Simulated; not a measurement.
# Be2H2 (singlet): one geometry, many settings at angle Be2–Be1–H3 = 143.8°

Aim: run Be2H2 (singlet) at one geometry under a spread of methods and options, and see what each costs and gives.

Program: an electronic-structure code, Gaussian basis. Level of theory: the settings change from run to run. These are calculated values, not measurements.

22 further runs of the same task are left out: 12 for a known fault of the program, 4 that didn't finish, 6 set aside as unsound or not needed.

**1. The geometry**

The geometry derives from a PBE0/def2-TZVP stationary point (not a proven minimum). One angle is set to the value named; bond lengths are kept.

4 atoms, charge 0, spin multiplicity 1.

Atoms are counted from 1 here; the program's logs count them from 0.

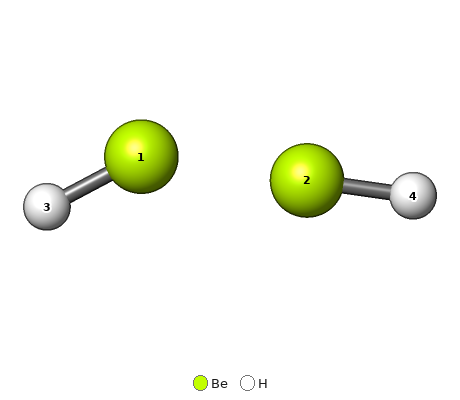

The structure; beryllium green, hydrogen white; atoms are numbered from 1 in the order of the file.

**2. CISDT/6-31G**

The input, in.yaml:

```yaml
crystal:
  periodic: [false, false, false]
  atoms:
    - {symbol: Be, position_ang: [-0.369170, 0.000000, 1.000636]}
    - {symbol: Be, position_ang: [0.284947, 0.000000, -1.000636]}
    - {symbol: H, position_ang: [0.049472, 0.000000, 2.281473]}
    - {symbol: H, position_ang: [0.703589, 0.000000, -2.281473]}
basis:
  gaussian: {orbitals: 6-31G}
correlation: {active_space: {ras: {orbitals: [3, 0, 17], electrons: 6, max_holes: 3, max_particles: 3}, fixed_orbitals: true}}
accuracy: high
```

Run with:

```console
> dft run in.yaml --threads 1 --pin off --events-out ev --progress --plain --max-ram 2393MiB
```

The log of the run:

```text
Functional definition: HF
  name "HF"
  cite "Fock, Z. Phys. 61, 126 (1930) doi:10.1007/BF01340294"
  parent pbe
  exchange = exact_x
  correlation = 0
523 factors; integrals over basis functions are off by at most 2.3e-9 eV
mean field evaluation 1: about -825.3015 eV, gradient 1.0e1 eV
mean field evaluation 2: about -825.2875 eV, gradient 1.0e1 eV
mean field evaluation 4: about -826.1410 eV, gradient 3.8e-1 eV
mean field evaluation 8: about -826.1405 eV, gradient 1.8e-4 eV
mean field -826.14053714 eV, -30.3601047616 hartree, gradient 1.0e-8 eV, S^2 0.000000; 0 other end points of the search recorded, 0 dependent functions left out
reference -826.14053714 eV, -30.3601047616 hartree; 5, 5 occupied and 17, 17 virtual orbitals, 523 factors
state -827.92732326 eV, -30.4257679404 hartree
Total energy: -827.92732326 eV, -30.4257679404 hartree
```

Run time: 0.39 s. Hardware: 1 thread of INTEL XEON PLATINUM 8581C at 2.10GHz, shared host.

From the report: 26,376 determinants.

**3. BCCD on UHF/6-31G**

Changes to in.yaml since step 2:

```diff
@@ -8,4 +8,5 @@
 basis:
-  gaussian: {orbitals: 6-31G}
-correlation: {active_space: {ras: {orbitals: [3, 0, 17], electrons: 6, max_holes: 3, max_particles: 3}, fixed_orbitals: true}}
+  gaussian: {orbitals: 6-31G, point_charges: [{charge: 0.50, position_ang: [5.150, 0.133, 0.207]}]}
+magnetization: {spin_polarized: true, initial_magnetization: 0}
+correlation: {method: bccd, electrons: outside_noble_gas, diis_vectors: 1}
 accuracy: high
```

Launched as before.

The log of the run:

```text
Functional definition: HF
  name "HF"
  cite "Fock, Z. Phys. 61, 126 (1930) doi:10.1007/BF01340294"
  parent pbe
  exchange = exact_x
  correlation = 0
524 factors; integrals over basis functions are off by at most 2.8e-9 eV
mean field evaluation 1: about -825.3030 eV, gradient 7.4e0 eV
mean field evaluation 2: about -825.2891 eV, gradient 7.3e0 eV
mean field evaluation 4: about -826.1445 eV, gradient 2.8e-1 eV
mean field evaluation 8: about -826.1441 eV, gradient 1.3e-3 eV
mean field evaluation 16: about -826.1426 eV, gradient 2.8e-1 eV
mean field evaluation 32: about -826.1439 eV, gradient 9.3e-2 eV
mean field evaluation 64: about -822.8789 eV, gradient 1.3e-3 eV
mean field -826.14412515 eV, -30.3602366186 hartree, gradient 1.7e-8 eV, S^2 0.000000; 6 other end points of the search recorded, 0 dependent functions left out
determinant -826.14412515 eV, -30.3602366186 hartree, with singles and doubles -827.95514192 eV, -30.4267902573 hartree
determinant -823.02746035 eV, -30.2457012999 hartree, with singles and doubles -824.97872895 eV, -30.3174090982 hartree
determinant -822.87891909 eV, -30.2402425092 hartree, with singles and doubles -824.89803571 eV, -30.3144436765 hartree
2 core orbitals not correlated: weight in the atoms' cores, before any rotation towards them, 1.000 or more for the frozen orbitals, at most 0.000 for the correlated occupied ones
reference -826.14412515 eV, -30.3602366186 hartree; 3, 3 occupied and 17, 17 virtual orbitals, 524 factors
second order -1.26355086 eV of doubles, -0.00000000 eV of singles
cycle   1  -1.81154005 eV  change   -5.2e-4 eV  update   1.7e-3
cycle   2  -1.81128154 eV  change    2.6e-4 eV  update   4.0e-4
cycle   3  -1.81115197 eV  change    1.3e-4 eV  update   1.2e-4
cycle   4  -1.81111296 eV  change    3.9e-5 eV  update   3.6e-5
cycle   5  -1.81110508 eV  change    7.9e-6 eV  update   1.5e-5
cycle   6  -1.81110675 eV  change   -1.7e-6 eV  update   6.5e-6
cycle   7  -1.81110863 eV  change   -1.9e-6 eV  update   3.2e-6
cycle   8  -1.81110930 eV  change   -6.7e-7 eV  update   1.7e-6
cycle   9  -1.81110964 eV  change   -3.4e-7 eV  update   1.0e-6
cycle  10  -1.81110985 eV  change   -2.1e-7 eV  update   6.4e-7
cycle  11  -1.81110989 eV  change   -3.7e-8 eV  update   3.8e-7
cycle  12  -1.81110988 eV  change    9.3e-9 eV  update   2.1e-7
cycle  13  -1.81110985 eV  change    3.0e-8 eV  update   1.3e-7
cycle  14  -1.81110983 eV  change    1.4e-8 eV  update   8.2e-8
cycle  15  -1.81110983 eV  change   -2.9e-9 eV  update   5.4e-8
cycle  16  -1.81110985 eV  change   -1.6e-8 eV  update   3.5e-8
cycle  17  -1.81110985 eV  change    5.7e-9 eV  update   2.5e-8
cycle  18  -1.81110984 eV  change    3.5e-9 eV  update   1.8e-8
cycle  19  -1.81110991 eV  change   -6.6e-8 eV  update   6.6e-8
cycle  20  -1.81110994 eV  change   -2.8e-8 eV  update   2.5e-8
cycle  21  -1.81110994 eV  change   -4.5e-9 eV  update   7.7e-9
cycle  22  -1.81110994 eV  change  -6.9e-10 eV  update   3.1e-9
cycle  23  -1.81110994 eV  change   1.6e-11 eV  update   1.5e-9
cycle  24  -1.81110994 eV  change  -2.9e-11 eV  update  7.7e-10
cycle  25  -1.81110994 eV  change   2.3e-11 eV  update  4.6e-10
Total energy: -827.95523509 eV, -30.4267936813 hartree
```

It took 0.57 s on 1 thread of INTEL XEON PLATINUM 8581C at 2.10GHz, shared host.

From the report: ⟨S²⟩ of the determinant 0.000 (pure singlet: 0.00); correlation -1.8111 eV; largest double amplitude 0.06.

**4. BCCD(T) on RHF/6-31++G****

The input, in.yaml:

```yaml
crystal:
  periodic: [false, false, false]
  atoms:
    - {symbol: Be, position_ang: [-0.369170, 0.000000, 1.000636]}
    - {symbol: Be, position_ang: [0.284947, 0.000000, -1.000636]}
    - {symbol: H, position_ang: [0.049472, 0.000000, 2.281473]}
    - {symbol: H, position_ang: [0.703589, 0.000000, -2.281473]}
basis:
  gaussian: {orbitals: "6-31++G**"}
magnetization: {spin_polarized: false}
correlation: {method: bccd_t, electrons: outside_noble_gas}
```

Same command.

The log of the run:

```text
Functional definition: HF
  name "HF"
  cite "Fock, Z. Phys. 61, 126 (1930) doi:10.1007/BF01340294"
  parent pbe
  exchange = exact_x
  correlation = 0
430 factors; integrals over basis functions are off by at most 1.3e-3 eV
mean field evaluation 1: about -825.5368 eV, gradient 1.1e1 eV
mean field evaluation 2: about -825.5368 eV, gradient 1.1e1 eV
mean field evaluation 4: about -826.4516 eV, gradient 4.2e-1 eV
mean field evaluation 8: about -826.4530 eV, gradient 2.5e-4 eV
mean field evaluation 16: about -826.4530 eV, gradient 2.9e-6 eV
mean field -826.45297534 eV, -30.3715866538 hartree, gradient 2.9e-6 eV, S^2 0.000000; 0 other end points of the search recorded, 0 dependent functions left out
2 core orbitals not correlated: weight in the atoms' cores, before any rotation towards them, 1.000 or more for the frozen orbitals, at most 0.000 for the correlated occupied ones
reference -826.45297534 eV, -30.3715866538 hartree; 3, 3 occupied and 45, 45 virtual orbitals, 430 factors
second order -2.10292987 eV of doubles, -0.00000000 eV of singles
cycle   1  -2.56014052 eV  change   -4.6e-1 eV  update   5.8e-2
cycle   2  -2.76508468 eV  change   -2.0e-1 eV  update   2.4e-2
cycle   3  -2.76887065 eV  change   -3.8e-3 eV  update   6.4e-3
cycle   4  -2.76950307 eV  change   -6.3e-4 eV  update   1.6e-3
cycle   5  -2.76948945 eV  change    1.4e-5 eV  update   5.6e-4
cycle   6  -2.76935802 eV  change    1.3e-4 eV  update   2.0e-4
cycle   7  -2.76940153 eV  change   -4.4e-5 eV  update   8.9e-5
cycle   8  -2.76943096 eV  change   -2.9e-5 eV  update   4.0e-5
cycle   9  -2.76941644 eV  change    1.5e-5 eV  update   1.6e-5
cycle  10  -2.76941286 eV  change    3.6e-6 eV  update   6.2e-6
perturbative correction -0.04047194 eV, -0.0014873163 hartree
Total energy: -829.26286014 eV, -30.4748480156 hartree
```

It took 0.45 s on 1 thread of INTEL XEON PLATINUM 8581C at 2.10GHz, shared host.

From the report: correlation -2.8099 eV; largest double amplitude 0.04.

**5. NEVPT4(SD)(6,6)/6-31G**

Changes to in.yaml since step 4:

```diff
@@ -8,4 +8,3 @@
 basis:
-  gaussian: {orbitals: "6-31++G**"}
-magnetization: {spin_polarized: false}
-correlation: {method: bccd_t, electrons: outside_noble_gas}
+  gaussian: {orbitals: 6-31G}
+correlation: {method: fic_nevpt4_sd, electrons: outside_noble_gas, active_space: {window: {electrons: 6, orbitals: 6}, states: [{multiplicity: 1, weights: [1, 1, 1]}], root: 2}}
```

Same command.

The log of the run:

```text
Functional definition: HF
  name "HF"
  cite "Fock, Z. Phys. 61, 126 (1930) doi:10.1007/BF01340294"
  parent pbe
  exchange = exact_x
  correlation = 0
491 factors; integrals over basis functions are off by at most 1.7e-7 eV
mean field evaluation 1: about -825.3015 eV, gradient 1.0e1 eV
mean field evaluation 2: about -825.2875 eV, gradient 1.0e1 eV
mean field evaluation 4: about -826.1410 eV, gradient 3.8e-1 eV
mean field evaluation 8: about -826.1405 eV, gradient 1.8e-4 eV
mean field -826.14053713 eV, -30.3601047615 hartree, gradient 2.3e-6 eV, S^2 0.000000; 0 other end points of the search recorded, 0 dependent functions left out
reference -826.14053713 eV, -30.3601047615 hartree; 5, 5 occupied and 17, 17 virtual orbitals, 491 factors
state -826.61473780 eV, -30.3775313146 hartree
state -822.84710410 eV, -30.2390733298 hartree
state -822.67128109 eV, -30.2326119534 hartree
state -826.61473780 eV, -30.3775313146 hartree; corrected -827.88582280 eV, -30.4242428267 hartree
state -822.84710410 eV, -30.2390733298 hartree; corrected -824.09378764 eV, -30.2848881051 hartree
state -822.67128109 eV, -30.2326119534 hartree; corrected -823.98726802 eV, -30.2809735810 hartree
Total energy: -823.98726802 eV, -30.2809735810 hartree
```

Run time: 0.69 s. Hardware: 1 thread of INTEL XEON PLATINUM 8581C at 2.10GHz, shared host.

From the report: 200 determinants; active occupations (of the averaged states) 2.00, 1.95, 1.32, 0.35, 0.34, 0.04.

**6. MRCISD+Q(4,8)/6-31G**

Changes to in.yaml since step 5:

```diff
@@ -9,2 +9,2 @@
   gaussian: {orbitals: 6-31G}
-correlation: {method: fic_nevpt4_sd, electrons: outside_noble_gas, active_space: {window: {electrons: 6, orbitals: 6}, states: [{multiplicity: 1, weights: [1, 1, 1]}], root: 2}}
+correlation: {method: fic_mrcisd_q, electrons: outside_noble_gas, active_space: {window: {electrons: 4, orbitals: 8}}}
```

Launched as before.

The log of the run:

```text
Functional definition: HF
  name "HF"
  cite "Fock, Z. Phys. 61, 126 (1930) doi:10.1007/BF01340294"
  parent pbe
  exchange = exact_x
  correlation = 0
314 factors; integrals over basis functions are off by at most 2.0e-4 eV
mean field evaluation 1: about -825.3015 eV, gradient 1.0e1 eV
mean field evaluation 2: about -825.2875 eV, gradient 1.0e1 eV
mean field evaluation 4: about -826.1409 eV, gradient 3.8e-1 eV
mean field evaluation 8: about -826.1405 eV, gradient 1.8e-4 eV
mean field -826.14053248 eV, -30.3601045905 hartree, gradient 2.3e-6 eV, S^2 0.000000; 0 other end points of the search recorded, 0 dependent functions left out
reference -826.14053248 eV, -30.3601045905 hartree; 5, 5 occupied and 17, 17 virtual orbitals, 314 factors
state -827.23638202 eV, -30.4003763183 hartree
contracted CI cycle   1: correlation 0.00000000 eV, 0.0000000000 hartree, residual 5.44e0 eV
contracted CI cycle   2: correlation -0.69341406 eV, -0.0254824969 hartree, residual 1.12e0 eV
contracted CI cycle   3: correlation -0.73024806 eV, -0.0268361213 hartree, residual 4.08e-1 eV
contracted CI cycle   4: correlation -0.73488759 eV, -0.0270066208 hartree, residual 1.52e-1 eV
contracted CI cycle   5: correlation -0.73555241 eV, -0.0270310527 hartree, residual 5.73e-2 eV
contracted CI cycle   6: correlation -0.73564219 eV, -0.0270343517 hartree, residual 2.12e-2 eV
contracted CI cycle   7: correlation -0.73565377 eV, -0.0270347773 hartree, residual 8.95e-3 eV
contracted CI cycle   8: correlation -0.73565539 eV, -0.0270348369 hartree, residual 3.86e-3 eV
contracted CI cycle   9: correlation -0.73565570 eV, -0.0270348483 hartree, residual 1.54e-3 eV
contracted CI cycle  10: correlation -0.73565575 eV, -0.0270348503 hartree, residual 5.96e-4 eV
state -827.23638202 eV, -30.4003763183 hartree; corrected -827.98991412 eV, -30.4280681123 hartree
state -827.22905413 eV, -30.4001070233 hartree
contracted CI cycle   1: correlation 0.00000000 eV, 0.0000000000 hartree, residual 5.43e0 eV
contracted CI cycle   2: correlation -0.70472308 eV, -0.0258980957 hartree, residual 1.07e0 eV
contracted CI cycle   3: correlation -0.73923573 eV, -0.0271664120 hartree, residual 3.88e-1 eV
contracted CI cycle   4: correlation -0.74392236 eV, -0.0273386425 hartree, residual 1.59e-1 eV
contracted CI cycle   5: correlation -0.74478660 eV, -0.0273704028 hartree, residual 6.90e-2 eV
contracted CI cycle   6: correlation -0.74493203 eV, -0.0273757471 hartree, residual 2.59e-2 eV
contracted CI cycle   7: correlation -0.74495144 eV, -0.0273764604 hartree, residual 1.01e-2 eV
contracted CI cycle   8: correlation -0.74495412 eV, -0.0273765590 hartree, residual 4.28e-3 eV
contracted CI cycle   9: correlation -0.74495452 eV, -0.0273765737 hartree, residual 1.77e-3 eV
contracted CI cycle  10: correlation -0.74495459 eV, -0.0273765761 hartree, residual 6.26e-4 eV
state -827.22905413 eV, -30.4001070233 hartree; corrected -827.99268154 eV, -30.4281698130 hartree
state -827.22905413 eV, -30.4001070233 hartree; corrected -827.99268154 eV, -30.4281698130 hartree
the orbitals are reached from a further start. From the first start the search ends at -827.23632514 eV, -30.4003742281 hartree
WARN: the results are in doubt because another end's mean lies 0.007 eV lower, and its corrected mean 0.003 eV higher
Total energy: -827.99268154 eV, -30.4281698130 hartree
In doubt: another end's mean lies 0.007 eV lower, and its corrected mean 0.003 eV higher
```

Wall time 3.2 s (1 thread of INTEL XEON PLATINUM 8581C at 2.10GHz, shared host).

From the report: 490 determinants; active occupations 1.97, 1.94, 0.03, 0.02, 0.02, 0.01, 0.01, 0.00. Mind the lines of doubt at the end of the log.

(Continued in part 2 of 2.)

Hardware for the timed runs behind this: one thread of Intel Xeon Platinum 8581C. The machines were shared, and the program was a development build.
